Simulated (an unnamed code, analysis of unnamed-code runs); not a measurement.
# Sr4P2O(001): segregation of Te_P, part 2 of 3

How does the energy of Te_P change with depth under the (001) face of Sr4P2O? Model: a cell of 56 host atoms with 1 P taken out and 1 Te put in, a symmetric slab with vacuum.

unnamed code; plane-wave PAW DFT, PBE and LDA; a slab with vacuum, neutral defects.

So far. Step 2 (The clean slab): On a dense mesh the slab's energy differs by 2 meV an atom, so the sampling is kept; the layers are compared at one sampling, where most of this error should cancel, which was not tested. Step 3 (Does the supercell reconstruct?): Atoms end at most 0.31 Å from the small cell's positions: the larger cell lets the slab distort, and the defects are built on the new structure.

### Step 4. The defect, layer by layer

Level of this step: plane-wave PAW DFT, PBE, periodic cell with vacuum; relaxation of a neutral defect in a slab (unnamed code).

Each layer's defect is relaxed from random displacements. Layer 1 is shown in full.

layer1_M1.relax/input.yaml

```yaml
crystal:
  lattice:
    - [9.628512, 0.0, 0.0]
    - [0.0, 9.628512, 0.0]
    - [0.0, 0.0, 27.0]
  atoms:
    - { symbol: Sr, position: [0.28257599, 0.25060862, 0.74940512] }
    - { symbol: Sr, position: [0.50080779, 0.53244606, 0.2501976] }
    - { symbol: Sr, position: [0.50050283, 0.24715569, 0.64019316] }
    - { symbol: Sr, position: [0.25407637, 0.50058239, 0.64970406] }
    - { symbol: Sr, position: [0.50000415, 0.46891661, 0.45684482] }
    - { symbol: Sr, position: [0.21883211, 0.25031999, 0.54268037] }
    - { symbol: Sr, position: [0.25023442, 0.50427326, 0.34971495] }
    - { symbol: Sr, position: [0.4963172, 0.25033119, 0.3393005] }
    - { symbol: P, position: [0.23738416, 0.25020981, 0.27091477] }
    - { symbol: Te, position: [0.50046158, 0.48925766, 0.7287574] }
    - { symbol: P, position: [0.50064396, 0.50931594, 0.56758377] }
    - { symbol: P, position: [0.26074752, 0.25030745, 0.43193572] }
    - { symbol: O, position: [0.25215036, 0.2505987, 0.65578501] }
    - { symbol: O, position: [0.50027856, 0.50196533, 0.34382065] }
    - { symbol: Sr, position: [0.21851446, 0.75014539, 0.74939431] }
    - { symbol: Sr, position: [0.50034666, 0.96834331, 0.25019201] }
    - { symbol: Sr, position: [0.50057273, 0.75408846, 0.66033589] }
    - { symbol: Sr, position: [0.2470071, 1.00061465, 0.64986978] }
    - { symbol: Sr, position: [0.50038164, 1.03191428, 0.45691399] }
    - { symbol: Sr, position: [0.28208692, 0.7507973, 0.54280521] }
    - { symbol: Sr, position: [0.25023457, 0.99636528, 0.34983842] }
    - { symbol: Sr, position: [0.50407568, 0.75034629, 0.35938123] }
    - { symbol: P, position: [0.2615644, 0.75035771, 0.27081272] }
    - { symbol: P, position: [0.50052779, 1.01329329, 0.72869699] }
    - { symbol: P, position: [0.5005949, 0.9901682, 0.56766632] }
    - { symbol: P, position: [0.24173035, 0.75021162, 0.43203511] }
    - { symbol: O, position: [0.24894906, 0.75056367, 0.65570645] }
    - { symbol: O, position: [0.500231, 0.99870639, 0.3438121] }
    - { symbol: Sr, position: [0.71832852, 0.25015024, 0.74939904] }
    - { symbol: Sr, position: [1.00031285, 0.46813537, 0.25018388] }
    - { symbol: Sr, position: [1.00051765, 0.2540891, 0.6603204] }
    - { symbol: Sr, position: [0.74699948, 0.50060133, 0.64985031] }
    - { symbol: Sr, position: [1.00055608, 0.53190672, 0.45690218] }
    - { symbol: Sr, position: [0.78198431, 0.2507194, 0.54273984] }
    - { symbol: Sr, position: [0.75025011, 0.49637313, 0.34990173] }
    - { symbol: Sr, position: [1.0040777, 0.25031645, 0.35938918] }
    - { symbol: P, position: [0.76147513, 0.25033858, 0.27084279] }
    - { symbol: P, position: [1.00063756, 0.5132982, 0.72866828] }
    - { symbol: P, position: [1.00051395, 0.49010645, 0.56765666] }
    - { symbol: P, position: [0.74154739, 0.25027256, 0.43202034] }
    - { symbol: O, position: [0.74887274, 0.25056123, 0.65578916] }
    - { symbol: O, position: [1.00023649, 0.49868045, 0.34381551] }
    - { symbol: Sr, position: [0.78271909, 0.7505495, 0.74940719] }
    - { symbol: Sr, position: [1.00052366, 1.03235885, 0.25019669] }
    - { symbol: Sr, position: [1.00053923, 0.74715563, 0.64019297] }
    - { symbol: Sr, position: [0.75406641, 1.00058374, 0.64971634] }
    - { symbol: Sr, position: [1.00016784, 0.96876837, 0.45680202] }
    - { symbol: Sr, position: [0.71896965, 0.75036464, 0.54267982] }
    - { symbol: Sr, position: [0.75020256, 1.00426203, 0.34977875] }
    - { symbol: Sr, position: [0.99633663, 0.75028809, 0.33924983] }
    - { symbol: P, position: [0.73750974, 0.75033869, 0.27090852] }
    - { symbol: P, position: [1.00052585, 0.98918741, 0.72874135] }
    - { symbol: P, position: [1.00059271, 1.00927097, 0.56756563] }
    - { symbol: P, position: [0.76078716, 0.75025937, 0.43194041] }
    - { symbol: O, position: [0.75219156, 0.75059249, 0.65578663] }
    - { symbol: O, position: [1.00023777, 1.00190207, 0.34388309] }
basis:
  ecutwfc: 420
  xc_grid: 2
hamiltonian:
  xc: pbe
kpoints:
  mp_grid: { grid: [2, 2, 1] }
magnetization:
  spin_polarized: true
  initial_magnetization: 1
  spin_locking: { lock_magnetization: hard }
scf:
  occupations: { method: fermi_dirac, width: 0.01 }
  max_iter: 100
output:
  forces: true
relax:
  f_tol: 0.03
  max_steps: 90
  random_displacement: { amplitude: 0.05, seed: 1575 }
```

Started as:

```console
$ dft run input.yaml --threads 4 --pin off --max-ram 18841MiB --backend cpu --events-out ev --progress --plain --runs-dir out
```

Numbers of over 12 decimals in the logs are rounded to 6 here.

Log:

```text
[...]
Crystal: 56 atoms, lattice volume = 2503.123 Å³
Basis set: ecut = 420 eV, 48823 PW (Γ), exchange–correlation on 144×144×384 points (8 copies of the dense FFT grid, shifted against one another)
Bands: 286, of which v1, the nominal top of the filled ones, is band 230 counted from 1 (229 counted from 0)
Symmetry: 1 space group operations
k-points: 4
[...]
Starting moments: Σ|m| = 1 μB on 56 of 56 sites
[...]
SCF iter   1: F=—  HF=-136372.368712 eV  |F-HF|=—  |Δ(HF+E_count)|=         —  Δρ=2.81e-2 (↑2.76e-2 ↓2.81e-2)  dr2=1.56e2  dr2_m=5.62e-3  M=1.000 μB ∫|m|=1.000 μB  β_m=0.30  ethr=3.10e-3  ⟨swp⟩=14.9  Hψ=16146  notcnv=0  defer=83
[...]
spin=Collinear: Resta preconditioning applied to the charge; magnetization (m = ρ↑ − ρ↓) channel mixes plain (no charge-response kernel on spin).
SCF iter   2: F=—  HF=-136337.911387 eV  |F-HF|=—  |Δ(HF+E_count)|=    3.45e1  Δρ=1.01e-2 (↑9.85e-3 ↓1.01e-2)  dr2=3.21e1  dr2_m=6.20e-3  M=1.000 μB ∫|m|=1.009 μB  β_m=0.39  ethr=3.10e-3  ⟨swp⟩=4.1  Hψ=5071  notcnv=0  defer=394
[...]
SCF iter  12: F=-136330.316439 eV  HF=-136330.316442 eV  |F-HF|=2.46e-6  |Δ(HF+E_count)|=   1.48e-5  Δρ=6.86e-6 (↑6.86e-6 ↓5.35e-6)  dr2=9.82e-6  dr2_m=9.75e-8  M=1.000 μB ∫|m|=1.140 μB  ethr=4.90e-9  ⟨swp⟩=5.8  Hψ=7052  notcnv=0
SCF 1 converged in 12 iterations: F = -136330.316439 eV  dr2 = 9.82e-6
[...]
relax step   1: F+E_penalty+E_count = -136330.31643940 eV  Δ(F+E_penalty+E_count) = +0.000e0 eV  max|allowed force component| = 1.505e0 eV/Å  Δτ_max = 0.0000 Å  (12 SCF iters, dr2 threshold 2.25e-5 eV, accepted)
[...]
relax step   2: F+E_penalty+E_count = -136331.30857368 eV  Δ(F+E_penalty+E_count) = -9.921e-1 eV  max|allowed force component| = 5.096e-1 eV/Å  Δτ_max = 0.1949 Å  (7 SCF iters, dr2 threshold 1.00e-4 eV, accepted)
[...]
relax step   4: F+E_penalty+E_count = -136331.52950325 eV  Δ(F+E_penalty+E_count) = -6.623e-2 eV  max|allowed force component| = 2.072e-1 eV/Å  Δτ_max = 0.2000 Å  (9 SCF iters, dr2 threshold 3.96e-6 eV, accepted)
[...]
relax step   6: F+E_penalty+E_count = -136331.52158214 eV  Δ(F+E_penalty+E_count) = +2.371e-2 eV  max|allowed force component| = 2.330e-1 eV/Å  Δτ_max = 0.2000 Å  (9 SCF iters, dr2 threshold 3.62e-6 eV, rejected (line search))
[...]
relax step   7: F+E_penalty+E_count = -136331.57060154 eV  Δ(F+E_penalty+E_count) = -2.531e-2 eV  max|allowed force component| = 1.696e-2 eV/Å  Δτ_max = 0.0371 Å  (10 SCF iters, accepted)
SCF converged after 10 iterations
Stability checked in part: among states of this total moment the steps that led to this state did not find it unstable. No probe was made; neither looks for a lower state of another moment (fixed_total_moment; see scf.lower_state_search)
Magnetization: 1.0000 μB (230.0000 up, 229.0000 down)
Absolute magnetization: 1.1424 μB (∫|ρ↑−ρ↓|, with the PAW one-centre terms)
[...]
Per-site moments (μB) at R_I (Å): [(0.00304666, 1.012533), (0.000906556, 1.048686), (0.0017814, 1.002599), [... 53 left out ...]
Free energy (F): -136331.570602 eV
[...]
Internal energy: -136331.569888 eV  (E = F + TS)
E sigma→0 (E₀):  -136331.570245 eV
Entropy (-TS):   -0.000714 eV (-0.013 meV/atom)
Fermi energy:    4.602710 (↑ 4.811734, ↓ 3.803296) eV
[...]
--- Forces (eV/Å), atoms counted from 1 ---
  atom   1  Sr    -0.00180652    -0.00304095     0.01128337
  atom   2  Sr     0.00090661    -0.00159946    -0.00008844
  atom   3  Sr     0.00306937    -0.00062284     0.00701217
  atom   4  Sr    -0.00058599     0.00059031     0.00916474
  [... 5 atoms left out ...]
  atom  10  Te     0.00120779     0.00017045    -0.00394241
  [... 2 atoms left out ...]
  atom  13  O      0.01168697     0.00064935    -0.00365458
  [... 1 atom left out ...]
  atom  15  Sr     0.00121738     0.00634381     0.00491827
  [... 1 atom left out ...]
  atom  17  Sr    -0.00174058    -0.00231611     0.01127629
  [... 11 atoms left out ...]
  atom  29  Sr     0.00411423    -0.00323056     0.00877778
  [... 2 atoms left out ...]
  atom  32  Sr     0.00406188     0.00452224     0.00964617
  [... 10 atoms left out ...]
  atom  43  Sr    -0.00045466     0.00493781     0.00096068
  [... 13 atoms left out ...]
  max |Σ_I F_I| component: 1.70e-5 eV/Å
--- Relaxed structure (7 steps of the walk, 6 accepted, 0 SCFs on fresh bases) ---
  F+E_penalty+E_count = -136331.57060154 eV   max|allowed force component| = 1.696e-2 eV/Å
  atoms:
    - { symbol: Sr, position: [0.259407, 0.222869, 0.751711] }
    - { symbol: Sr, position: [0.501275, 0.533882, 0.249606] }
    - { symbol: Sr, position: [0.501356, 0.240849, 0.643204] }
    - { symbol: Sr, position: [0.250320, 0.500803, 0.650410] }
    [... 5 atoms left out ...]
    - { symbol: Te, position: [0.501467, 0.501620, 0.744037] }
    [... 2 atoms left out ...]
    - { symbol: O, position: [0.254307, 0.250682, 0.661360] }
    [... 1 atom left out ...]
    - { symbol: Sr, position: [0.216001, 0.759484, 0.749726] }
    [... 1 atom left out ...]
    - { symbol: Sr, position: [0.501382, 0.765430, 0.656556] }
    [... 11 atoms left out ...]
    - { symbol: Sr, position: [0.743446, 0.222918, 0.751671] }
    [... 2 atoms left out ...]
    - { symbol: Sr, position: [0.752438, 0.500757, 0.650328] }
    [... 10 atoms left out ...]
    - { symbol: Sr, position: [0.786634, 0.759615, 0.749691] }
    [... 13 atoms left out ...]
```

Wall time 13 min (4 threads of Arm Neoverse V2, shared host); peak memory 13 GiB.

Step by step:

```
step  energy less that of the first step (eV)  largest force component (eV/Å)
   1                                   0.0000                          1.5046
   2                                  -0.9921                          0.5096
   3                                  -1.1468                          0.1858
   4                                  -1.2131                          0.2072
   5                                  -1.2289                          0.1116
   6                                  -1.2051                          0.2330
   7                                  -1.2542                          0.0170
```

Relaxation step 6 was tried and not accepted.

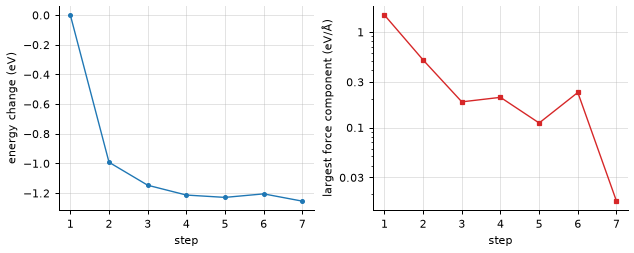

Energy and largest force along the relaxation.

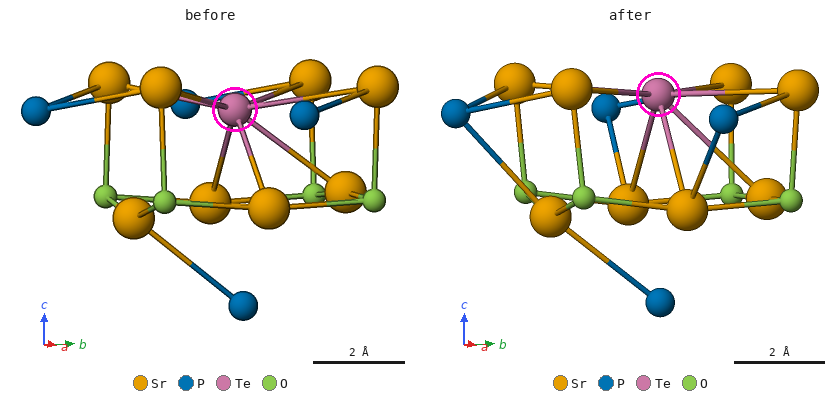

Before and after: the atoms that start within 5 Å of the centre. Te10, which moves most, is ringed if it is among them.

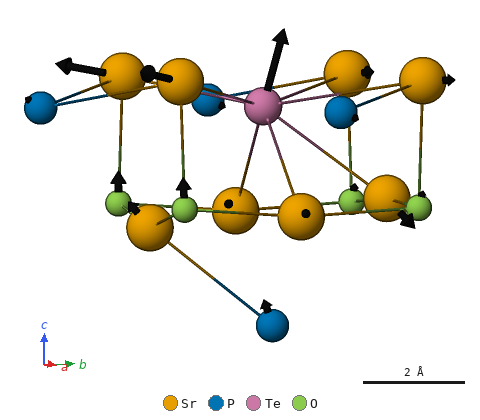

Displacements in the relaxation from the typed sites near the centre, exaggerated, the mean shift taken out; the longest in the cell stands for 0.42 Å.

The atoms that moved most (Å, from the sites as typed, ahead of the random displacement, the mean shift of all atoms taken out):

```
atom      dx      dy      dz  length
Te10   0.000   0.115   0.407   0.423
 Sr1  -0.232  -0.271   0.057   0.362
Sr29   0.233  -0.267   0.056   0.358
Sr17  -0.001   0.105  -0.108   0.150
 O13   0.012  -0.004   0.145   0.145
 O41  -0.012  -0.004   0.140   0.141
 P52  -0.001   0.106   0.039   0.112
Sr18  -0.041   0.008  -0.104   0.112
```

Neighbours of Te10 at the end:

```
atom  distance (Å)
Sr17         3.469
 Sr4         3.498
Sr32         3.499
Sr29         3.560
 Sr1         3.561
 Sr3         3.704
Sr43         3.706
Sr15         3.707
```

All relaxations:

```
layer  depth (Å)  moment (μB)    outcome  structures computed  largest displacement from the input (Å)    time
    1       0.56            1  converged                    7                                     0.42  13 min
    2       4.91            1  converged                    6                                     0.30  15 min
```

The relaxation ends 22 meV an atom lower than the displaced start, with a largest force component of 0.017 eV/Å.

(Part 2 of 3 ends here.)

[Logs are printed without paths, hosts, clocks, repeated set-up lines and the standing remarks that a program may print on its own settings, such as how far it seeks lower states.]

[Hosts, paths, dates, database ids (printed as entryN), source tags and the programs' standing remarks are cut or masked in the printed files.]

[Maps of the electrostatic potential energy from the unnamed code leave out the sawtooth potential of an applied field or a dipole correction, so their vacuum need not be flat.]
